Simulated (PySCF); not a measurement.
# C2H3NSi (SMILES N#C[C][SiH3]): UBP86/6-31G(d) (spherical functions)

Aim: the vertical ionisation energy of C2H3NSi at UBP86/6-31G* (spherical functions), from 2 runs. 

The results are computed with PySCF 2.14.0.

### Step 1. The structure to begin with

C2H3NSi: 7 atoms, total charge 0, spin state triplet. SMILES: `N#C[C][SiH3]`. The coordinates come from a GFN2-xTB relaxation.

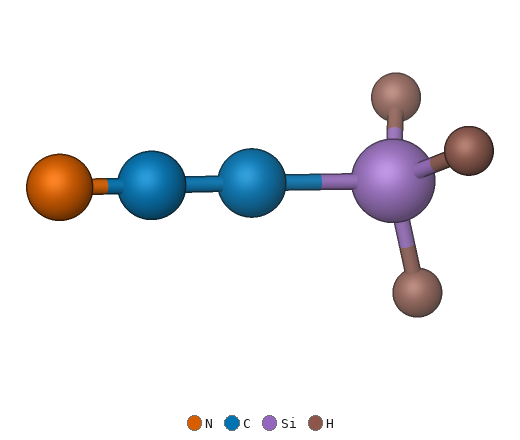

Viewed from a chosen angle; nitrogen orange, carbon blue, silicon purple, hydrogen brown.

### Step 2. The energy at UBP86/6-31G(d) (spherical functions)

Input file job.py:

```python
# N#C[C][SiH3]
from pyscf import gto, dft

mol = gto.M(
    atom=[
    ('N', (1.767780, -2.046510, 1.663930)),
    ('C', (1.105540, -1.279570, 1.043060)),
    ('C', (0.389550, -0.442360, 0.367860)),
    ('Si', (-0.630420, 0.729400, -0.593680)),
    ('H', (0.271350, 1.723710, -1.179810)),
    ('H', (-1.580440, 1.353400, 0.330650)),
    ('H', (-1.323360, -0.038070, -1.632000)),
],
    verbose=4,
    basis='6-31g*',
    spin=2,
    max_memory=1860,
)

mf = dft.UKS(mol)
mf.xc = 'bp86'
mf.grids.level = 6
mf.conv_tol = 1e-10
mf.kernel()
if not mf.converged:
    mf = mf.newton().run(mf.mo_coeff, mf.mo_occ)

etot = mf.e_tot
print('E = %.10f Eh' % etot)
```

The run is started by

```
$ OMP_NUM_THREADS=1 python job.py
```

The program printed:

```text
PySCF version 2.14.0

[INPUT] num. atoms = 7
[INPUT] num. electrons = 36
[INPUT] charge = 0
[INPUT] spin (= nelec alpha-beta = 2S) = 2
[INPUT] symmetry False subgroup None
[INPUT] Mole.unit = angstrom
[INPUT] Symbol           X                Y                Z      unit          X                Y                Z       unit  Magmom
[INPUT]  1 N      1.767780000000  -2.046510000000   1.663930000000 AA    3.340620048484  -3.867343411184   3.144371990448 Bohr   0.0
[INPUT]  2 C      1.105540000000  -1.279570000000   1.043060000000 AA    2.089167819752  -2.418036857210   1.971097731489 Bohr   0.0
[INPUT]  3 C      0.389550000000  -0.442360000000   0.367860000000 AA    0.736142811824  -0.835939248463   0.695154652183 Bohr   0.0
[INPUT]  4 Si    -0.630420000000   0.729400000000  -0.593680000000 AA   -1.191321143448   1.378366235258  -1.121892605632 Bohr   0.0
[INPUT]  5 H      0.271350000000   1.723710000000  -1.179810000000 AA    0.512777183901   3.257339818174  -2.229517779023 Bohr   0.0
[INPUT]  6 H     -1.580440000000   1.353400000000   0.330650000000 AA   -2.986598756308   2.557555336986   0.624837943087 Bohr   0.0
[INPUT]  7 H     -1.323360000000  -0.038070000000  -1.632000000000 AA   -2.500787964204  -0.071941873562  -3.084033035290 Bohr   0.0

nuclear repulsion = 117.163157475147
number of shells = 32
number of NR pGTOs = 144
number of NR cGTOs = 66
basis = 6-31g*
ecp = {}

******** <class 'pyscf.dft.uks.UKS'> ********
method = UKS
initial guess = minao
damping factor = 0
level_shift factor = 0
DIIS = <class 'pyscf.scf.diis.CDIIS'>
diis_start_cycle = 1
diis_space = 8
diis_damp = 0
SCF conv_tol = 1e-10
SCF conv_tol_grad = None
SCF max_cycles = 50
direct_scf = True
direct_scf_tol = 1e-13
number electrons alpha = 19  beta = 17
XC library pyscf.dft.libxc version 7.0.0
    S. Lehtola, C. Steigemann, M. J.T. Oliveira, and M. A.L. Marques.,  SoftwareX 7, 1–5 (2018)
XC functionals = bp86
    A. D. Becke.,  Phys. Rev. A 38, 3098 (1988)
    J. P. Perdew.,  Phys. Rev. B 33, 8822 (1986)
radial grids:
    Treutler-Ahlrichs [JCP 102, 346 (1995); DOI:10.1063/1.469408] (M4) radial grids

becke partition: Becke, JCP 88, 2547 (1988); DOI:10.1063/1.454033
pruning grids: <function nwchem_prune>
grids dens level: 6
symmetrized grids: False
atomic radii adjust function: <function treutler_atomic_radii_adjust>
small_rho_cutoff = 0
Set gradient conv threshold to 1e-05
tot grids = 354288
init E= -422.440691233416
[... the frontier-level lines of each cycle are left out ...]


cycle= 1 E= -422.109541398853  delta_E= 0.331  |g|= 0.181  |ddm|= 2.21
cycle= 2 E= -421.996485689561  delta_E= 0.113  |g|= 0.48  |ddm|= 0.92
cycle= 3 E= -422.123344323717  delta_E= -0.127  |g|= 0.135  |ddm|= 0.632
cycle= 4 E= -422.133107836104  delta_E= -0.00976  |g|= 0.0298  |ddm|= 0.152
cycle= 5 E= -422.133736637958  delta_E= -0.000629  |g|= 0.0113  |ddm|= 0.0557
cycle= 6 E= -422.13380144876  delta_E= -6.48e-05  |g|= 0.00756  |ddm|= 0.0187
cycle= 7 E= -422.133833531288  delta_E= -3.21e-05  |g|= 0.000898  |ddm|= 0.0082
cycle= 8 E= -422.133834376671  delta_E= -8.45e-07  |g|= 0.000413  |ddm|= 0.00198
cycle= 9 E= -422.133834480787  delta_E= -1.04e-07  |g|= 7.29e-05  |ddm|= 0.000558
cycle= 10 E= -422.133834488411  delta_E= -7.62e-09  |g|= 1.47e-05  |ddm|= 0.000136
cycle= 11 E= -422.133834488527  delta_E= -1.16e-10  |g|= 1.17e-05  |ddm|= 3.73e-05
cycle= 12 E= -422.133834488606  delta_E= -7.84e-11  |g|= 1.26e-06  |ddm|= 1.58e-05
Extra cycle  E= -422.133834488592  delta_E= 1.32e-11  |g|= 4.8e-06  |ddm|= 5.93e-06
converged SCF energy = -422.133834488592  <S^2> = 2.023495  2S+1 = 3.0156226
E = -422.1338344886 Eh
```

Run time: 32 s. Hardware: 1 thread of Arm Neoverse V1, shared host; peak memory 0.37 GiB.

### Step 3. The doublet cation at the same level

Input file input.py:

```python
from pyscf import gto, dft

molecule = gto.Mole()
molecule.atom = [
    ('N', (1.767780, -2.046510, 1.663930)),
    ('C', (1.105540, -1.279570, 1.043060)),
    ('C', (0.389550, -0.442360, 0.367860)),
    ('Si', (-0.630420, 0.729400, -0.593680)),
    ('H', (0.271350, 1.723710, -1.179810)),
    ('H', (-1.580440, 1.353400, 0.330650)),
    ('H', (-1.323360, -0.038070, -1.632000)),
]
molecule.verbose = 3
molecule.spin = 1
molecule.max_memory = 1860
molecule.charge = 1
molecule.basis = '6-31g*'
molecule.build()

ks = dft.UKS(molecule, xc='bp86')
ks.conv_tol = 1e-10
ks.grids.level = 6
ks.kernel()
if not ks.converged:
    ks = ks.newton().run(ks.mo_coeff, ks.mo_occ)

e_final = ks.e_tot
print(f'total energy: {e_final:.8f} hartree')
```

The run is started by

```
$ OMP_NUM_THREADS=1 python input.py
```

The program printed:

```text
converged SCF energy = -421.780847526304  <S^2> = 0.76067499  2S+1 = 2.0106467
total energy: -421.78084753 hartree
```

Run time: 65 s. Hardware: 1 thread of Arm Neoverse V1, shared host; peak memory 0.37 GiB.

### Step 4. Outcome

At UBP86/6-31G* (spherical functions):

| quantity | value |
| --- | --- |
| triplet C2H3NSi: total energy | -422.13383 Eh |
| triplet C2H3NSi: dipole moment | 3.48 D |
| triplet C2H3NSi: HOMO energy (highest over α and β) | -6.21 eV |
| triplet C2H3NSi: LUMO energy (lowest over α and β) | -4.45 eV |
| triplet C2H3NSi: ⟨S²⟩ | 2.023 |
| doublet cation: total energy | -421.78085 Eh |
| doublet cation: HOMO energy (highest over α and β) | -13.11 eV |
| doublet cation: LUMO energy (lowest over α and β) | -12.88 eV |
| doublet cation: ⟨S²⟩ | 0.761 |
| vertical ionisation energy (to the doublet cation) | 9.605 eV |

Removing an electron at fixed nuclei costs 9.61 eV (222 kcal/mol). Mulliken charges (triplet C2H3NSi) run from -0.31 on N1 to +0.24 on Si4; they depend strongly on the basis.
